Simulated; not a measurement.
Run report: SrFeO₃, single-point calculation (part 1 of 2)

The run: single-point calculation of SrFeO₃ (Pm-3m, 10 atoms in the cell). Method and program: DFT PBE+U, scalar-relativistic, plane waves, PAW, Ueff = 4 eV on Fe d, spin-polarised.

The structure derives from a Materials Project entry. Figures and captions count atoms from 1; the log counts them from 0 in places.

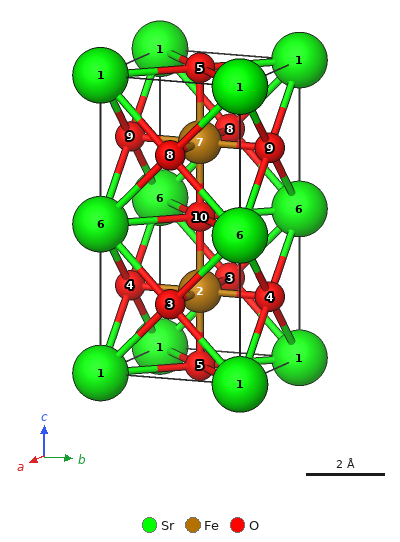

*The input geometry (ball-and-stick view of the cell of the calculation, seen slightly off an axis; atoms are numbered from 1 in the order of the input).*

Summary:

```json
{"quantity": "outcome", "value": "converged"}
{"quantity": "space group (tolerance 0.01 Å)", "value": "Pm-3m (221)"}
{"quantity": "electrons treated", "value": "88"}
{"quantity": "free energy", "value": "−19453.9551 eV"}
{"quantity": "Fermi energy", "value": "10.149 eV"}
{"quantity": "gap on the k-point mesh", "value": "none (metallic)"}
{"quantity": "net moment of the cell", "value": "0.00 μB"}
{"quantity": "integrated absolute moment", "value": "8.13 μB"}
{"quantity": "pressure", "value": "0.01 GPa"}
{"quantity": "largest force (length of the vector)", "value": "under 0.001 eV/Å"}
{"quantity": "hardware", "value": "8 threads of Intel Xeon @ 2.50GHz (Skylake/Cascade Lake), 192 GiB of memory available, shared host"}
{"quantity": "wall time", "value": "4 s (CPU time 23 s)"}
{"quantity": "peak memory", "value": "0.77 GiB"}
```

Input:
```yaml
crystal:
  lattice:
    - [3.8960990392, 0.0, 0.0]
    - [0.0, 3.8960990392, 0.0]
    - [0.0, 0.0, 7.7921980784]
  atoms:
    - { symbol: Sr, position: [0.0, 0.0, 0.0] }
    - { symbol: Fe, position: [0.5, 0.5, 0.25], spin: 4.0 }
    - { symbol: O, position: [0.0, 0.5, 0.25] }
    - { symbol: O, position: [0.5, 0.0, 0.25] }
    - { symbol: O, position: [0.5, 0.5, 0.0] }
    - { symbol: Sr, position: [0.0, 0.0, 0.5] }
    - { symbol: Fe, position: [0.5, 0.5, 0.75], spin: -4.0 }
    - { symbol: O, position: [0.0, 0.5, 0.75] }
    - { symbol: O, position: [0.5, 0.0, 0.75] }
    - { symbol: O, position: [0.5, 0.5, 0.5] }
basis:
  ecutwfc: 420
  ecutrho_ratio: 4
kpoints:
  mp_grid: { grid: [4, 4, 2] }
hamiltonian:
  xc: pbe
  hubbard: { sites: [{ species: Fe, l: d, u_eff: 4.0 }] }
scf:
  occupations: { method: gaussian, width: 0.05 }
output:
  forces: true
  stress: true
  eigenvalues: true
  populations: true
  hubbard: { sites: [{ species: Fe, l: d }] }
magnetization:
  spin_polarized: true
```

Run as:
```bash
dft run input.yaml --threads 8 --pin off --max-ram 22528MiB --backend cpu --events-out ev --progress --plain --runs-dir out
```

Log:
```
Sr: projections on atomic orbitals take those of the free atom [Ar 3d10] 4s2 4p6 5s2, of charge +0.00 (hamiltonian.pseudopotentials.projection_atoms); the dataset's partial waves leave at most 2.8e-6 of an orbital's norm unspanned inside its sphere
Fe: projections on atomic orbitals take those of the free atom [Ne] 3s2 3p6 3d6 4s2, of charge +0.00 (hamiltonian.pseudopotentials.projection_atoms); the dataset's partial waves leave at most 1.1e-6 of an orbital's norm unspanned inside its sphere
O: projections on atomic orbitals take those of the free atom [He] 2s2 2p4, of charge +0.00 (hamiltonian.pseudopotentials.projection_atoms); the dataset's partial waves leave at most 1.9e-8 of an orbital's norm unspanned inside its sphere
Engine: dft, x86_64-unknown-linux-gnu
Pseudopotentials: kind: paw
Pseudopotential: Sr, paw, valence charge 10, recommended cutoff 420 eV (normal), Sr.paw
Pseudopotential: Fe, paw, valence charge 16, recommended cutoff 420 eV (normal), Fe.paw
Pseudopotential: O, paw, valence charge 6, recommended cutoff 420 eV (normal), O.paw
Functional definition: PBE
  parameter kappa = 0.804
  parameter beta = 0.06672455060314922
  exchange = pbe_x(kappa = kappa, mu = beta*pi^2/3)
  correlation = pbe_c(beta = beta)
Crystal: 10 atoms, lattice volume = 118.282 Å³
Basis set: ecut = 420 eV, 2355 PW (Γ), exchange–correlation on 54×54×108 points (8 copies of the dense FFT grid, shifted against one another)
Bands: 58, of which v1, the nominal top of the filled ones, is band 44 counted from 1 (43 counted from 0)
Symmetry: 16 space group operations
Space group: P4/mmm (ITA 123), of the structure as read, at distance tolerance 4.9e-5 Å
Magnetic group: BNS 123.348 (UNI 1008), of the structure as read, at distance tolerance 4.9e-5 Å
k-points: 12 of 32
Non-local potential: Sr, projectors of the file, l = 0: 3, l = 1: 2, l = 2: 2
Non-local potential: Fe, projectors of the file, l = 0: 3, l = 1: 2, l = 2: 3, l = 3: 1
Non-local potential: O, projectors of the file, l = 0: 2, l = 1: 2, l = 2: 1
PAW form: soft (Blöchl's): semilocal exchange-correlation on the pseudo side does not see the compensation charge
PAW one-centre angular grid: Sr, 110 points (default); XC on 64 Gauss nodes
PAW one-centre angular grid: Fe, 590 points (default); XC on 64 Gauss nodes
PAW one-centre angular grid: O, 110 points (default); XC on 64 Gauss nodes
Initial density: superposition of atomic densities (chi_scale 0.1, normalization cell, long waves kept (reshape's long-wave potential 0.00 eV rms))
Starting moments: Σ|m| = 8 μB on 2 of 10 sites
Starting magnetic order: antiferromagnet; a translation exchanges its spin sublattices: spin-degenerate at every k-point
Initial wavefunctions: pseudopotential atomic-orbital guess
Functional: x = pbe(κ = 0.804, μ = 0.2195149727645171), c = pbe(β = 0.06672455060314922)
SCF iter   1: F=—  HF=-19453.961542 eV  |F-HF|=—  |Δ(HF+E_count)|=         —  Δρ=3.52e-2 (↑3.52e-2 ↓3.52e-2)  dr2=4.02e0  dr2_m=2.98e-1  M=0.000 μB ∫|m|=8.094 μB  β_m=1.00  ethr=3.10e-3  ⟨swp⟩=7.3  Hψ=2947  notcnv=0  defer=12
preconditioner: auto → Resta (q_TF=auto, 2.597 Å⁻¹)  ε∞=5.8  [insulator: Δε(μ)=0.125 eV  Ē_g=12.802 eV  σ=0.050 eV  W_gap=0.77  n_scr=38 (ndim 8)  ℏωp=28.2 eV  f_vac=0.000  D(μ)=2.57/eV (n_scr^D=16)  ε∞_Penn≈5.8]
spin=Collinear: Resta preconditioning applied to the charge; magnetization (m = ρ↑ − ρ↓) channel mixes plain (no charge-response kernel on spin).
SCF iter   2: F=—  HF=-19453.924488 eV  |F-HF|=—  |Δ(HF+E_count)|=   3.71e-2  Δρ=2.14e-2 (↑2.14e-2 ↓2.14e-2)  dr2=2.38e0  dr2_m=2.91e-2  M=0.000 μB ∫|m|=8.318 μB  β_m=1.00  ethr=3.10e-3  ⟨swp⟩=2.0  Hψ=883  notcnv=0  defer=100
SCF iter   3: F=—  HF=-19453.900162 eV  |F-HF|=—  |Δ(HF+E_count)|=   2.43e-2  Δρ=1.45e-2 (↑1.45e-2 ↓1.45e-2)  dr2=1.16e0  dr2_m=2.18e-3  M=0.000 μB ∫|m|=8.285 μB  β_m=0.30  ethr=2.71e-3  ⟨swp⟩=2.0  Hψ=657  notcnv=0  defer=101
SCF iter   4: F=—  HF=-19453.780731 eV  |F-HF|=—  |Δ(HF+E_count)|=   1.19e-1  Δρ=6.09e-3 (↑6.09e-3 ↓6.09e-3)  dr2=8.08e-2  dr2_m=9.47e-3  M=0.000 μB ∫|m|=8.221 μB  β_m=0.30  ethr=1.32e-3  ⟨swp⟩=2.2  Hψ=1295  notcnv=0  defer=96
SCF iter   5: F=—  HF=-19453.859616 eV  |F-HF|=—  |Δ(HF+E_count)|=   7.89e-2  Δρ=3.70e-3 (↑3.70e-3 ↓3.70e-3)  dr2=2.90e-2  dr2_m=6.51e-3  M=0.000 μB ∫|m|=8.220 μB  β_m=0.30  ethr=9.19e-5  ⟨swp⟩=2.2  Hψ=1202  notcnv=0  defer=96
SCF iter   6: F=—  HF=-19453.904290 eV  |F-HF|=—  |Δ(HF+E_count)|=   4.47e-2  Δρ=3.39e-3 (↑3.39e-3 ↓3.39e-3)  dr2=1.02e-2  dr2_m=9.45e-3  M=0.000 μB ∫|m|=8.179 μB  β_m=0.30  ethr=3.30e-5  ⟨swp⟩=2.8  Hψ=1156  notcnv=0  defer=96
SCF iter   7: F=—  HF=-19453.926926 eV  |F-HF|=—  |Δ(HF+E_count)|=   2.26e-2  Δρ=2.46e-3 (↑2.46e-3 ↓2.46e-3)  dr2=1.37e-3  dr2_m=6.21e-3  M=0.000 μB ∫|m|=8.168 μB  β_m=0.30  ethr=1.16e-5  ⟨swp⟩=2.4  Hψ=1233  notcnv=0  defer=96
SCF iter   8: F=—  HF=-19453.938888 eV  |F-HF|=—  |Δ(HF+E_count)|=   1.20e-2  Δρ=1.98e-3 (↑1.98e-3 ↓1.98e-3)  dr2=2.17e-4  dr2_m=4.11e-3  M=0.000 μB ∫|m|=8.159 μB  β_m=0.30  ethr=1.56e-6  ⟨swp⟩=2.7  Hψ=1043  notcnv=0  defer=96
SCF iter   9: F=—  HF=-19453.945679 eV  |F-HF|=—  |Δ(HF+E_count)|=   6.79e-3  Δρ=1.61e-3 (↑1.61e-3 ↓1.61e-3)  dr2=8.08e-5  dr2_m=2.75e-3  M=0.000 μB ∫|m|=8.152 μB  β_m=0.30  ethr=2.46e-7  ⟨swp⟩=2.0  Hψ=1127  notcnv=0  defer=96
SCF iter  10: F=—  HF=-19453.949423 eV  |F-HF|=—  |Δ(HF+E_count)|=   3.74e-3  Δρ=1.39e-3 (↑1.39e-3 ↓1.39e-3)  dr2=4.19e-5  dr2_m=2.09e-3  M=0.000 μB ∫|m|=8.142 μB  β_m=0.30  ethr=9.18e-8  ⟨swp⟩=2.0  Hψ=1130  notcnv=0  defer=96
Mixer restart at iter 10: flushing history
spin-set hold released at iteration 10 (site moments contracting): the magnetisation degrees of freedom join the quasi-Newton model from the next iteration; the mixer history was flushed
SCF iter  11: F=—  HF=-19453.951574 eV  |F-HF|=—  |Δ(HF+E_count)|=   2.15e-3  Δρ=1.19e-3 (↑1.19e-3 ↓1.19e-3)  dr2=2.60e-5  dr2_m=1.50e-3  M=0.000 μB ∫|m|=8.136 μB  β_m=0.55  ethr=4.76e-8  ⟨swp⟩=2.0  Hψ=1127  notcnv=0  defer=96
SCF iter  12: F=—  HF=-19453.954960 eV  |F-HF|=—  |Δ(HF+E_count)|=   3.39e-3  Δρ=5.76e-4 (↑5.76e-4 ↓5.76e-4)  dr2=4.14e-4  dr2_m=2.41e-4  M=0.000 μB ∫|m|=8.109 μB  β_m=0.76  ethr=2.95e-8  ⟨swp⟩=2.9  Hψ=1260  notcnv=0  defer=96
SCF iter  13: F=—  HF=-19453.955228 eV  |F-HF|=—  |Δ(HF+E_count)|=   2.69e-4  Δρ=4.39e-4 (↑4.39e-4 ↓4.39e-4)  dr2=6.99e-4  dr2_m=8.09e-6  M=0.000 μB ∫|m|=8.104 μB  β_m=0.65  ethr=2.95e-8  ⟨swp⟩=3.0  Hψ=1419  notcnv=0  defer=96
SCF iter  14: F=—  HF=-19453.955146 eV  |F-HF|=—  |Δ(HF+E_count)|=   8.26e-5  Δρ=1.31e-4 (↑1.31e-4 ↓1.31e-4)  dr2=5.96e-5  dr2_m=9.42e-7  M=0.000 μB ∫|m|=8.101 μB  β_m=0.83  ethr=2.95e-8  ⟨swp⟩=2.0  Hψ=1147  notcnv=0  defer=96
SCF iter  15: F=—  HF=-19453.955139 eV  |F-HF|=—  |Δ(HF+E_count)|=   6.43e-6  Δρ=3.37e-5 (↑3.37e-5 ↓3.37e-5)  dr2=4.34e-6  dr2_m=7.48e-8  M=0.000 μB ∫|m|=8.099 μB  β_m=0.66  ethr=2.95e-8  ⟨swp⟩=2.0  Hψ=1061  notcnv=0  defer=96
SCF iter  16: F=—  HF=-19453.955139 eV  |F-HF|=—  |Δ(HF+E_count)|=   6.10e-7  Δρ=6.51e-6 (↑6.51e-6 ↓6.51e-6)  dr2=1.03e-7  dr2_m=1.22e-8  M=0.000 μB ∫|m|=8.099 μB  β_m=0.73  ethr=4.93e-9  ⟨swp⟩=2.0  Hψ=792  notcnv=0  defer=96
SCF iter  17: F=-19453.955139 eV  HF=-19453.955139 eV  |F-HF|=6.85e-9  |Δ(HF+E_count)|=   1.08e-8  Δρ=2.39e-6 (↑2.39e-6 ↓2.39e-6)  dr2=1.27e-8  dr2_m=2.43e-9  M=0.000 μB ∫|m|=8.099 μB  ethr=1.14e-10  ⟨swp⟩=12.3  Hψ=3208  notcnv=0
SCF 1 converged in 17 iterations: F = -19453.955139 eV  dr2 = 1.27e-8
  greatest PAW one-centre occupation: 1.001 electrons in one spin orbital (limit 2), on the Fe atom at site 6 (counted from 0), in its partial waves of l = 1
```

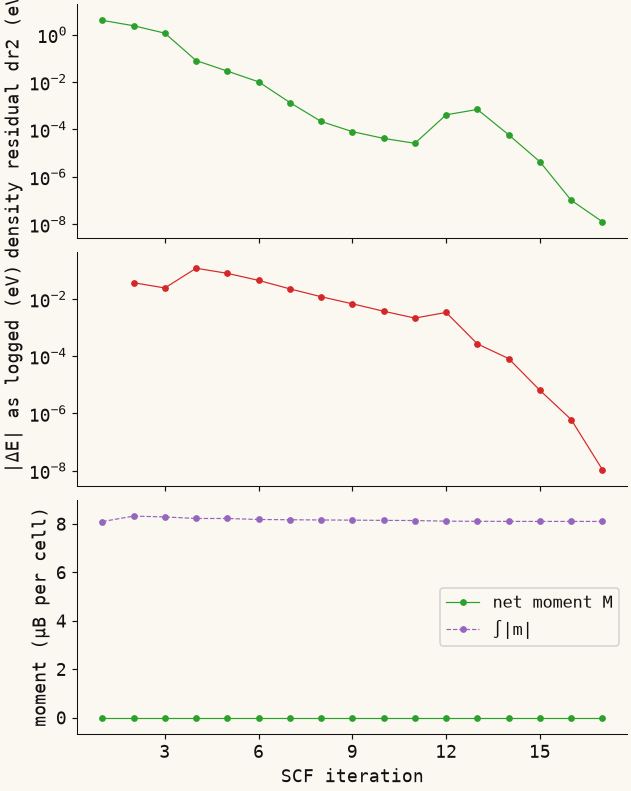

*Convergence of the self-consistent field: density residual dr2, size of the energy change and magnetic moment against the SCF iteration.*

The residual comes down, with one marked jump up, by a factor of about 15, at step 12. The net moment stays at 0.0 μB per cell.

```
SCF converged after 17 iterations
Magnetization: 0.0000 μB (44.0000 up, 44.0000 down)
Absolute magnetization: 8.1283 μB (∫|ρ↑−ρ↓|, with the PAW one-centre terms)
Spin contamination: 4.1947 ħ² per cell (⟨S²⟩ above its minimum at these occupations)
Per-site moments (μB) at R_I (Å): [(2.967490618281657e-16, 1.1364201959519937), (3.3968654943861334, 0.8035704268350001), (0.02833730037786134, 0.8035704268350001), (0.028337300377861894, 0.8035704268350001), (9.904965915228078e-17, 0.8035704268349999), (-3.029886121612206e-16, 1.136420195951994), (-3.3968654943861347, 0.8035704268349999), (-0.028337300377861318, 0.8035704268350001), (-0.028337300377861866, 0.8035704268350001), (-1.6295375162515417e-16, 0.8035704268350001)]
Free energy (F): -19453.955139 eV
Harris-Foulkes:  -19453.955139 eV  (|F-HF|=6.85e-9)
Internal energy: -19453.951925 eV  (E = F + TS)
E sigma→0 (E₀):  -19453.953532 eV
Entropy (-TS):   -0.003214 eV (-0.321 meV/atom)
Fermi energy:    10.148786 eV
```
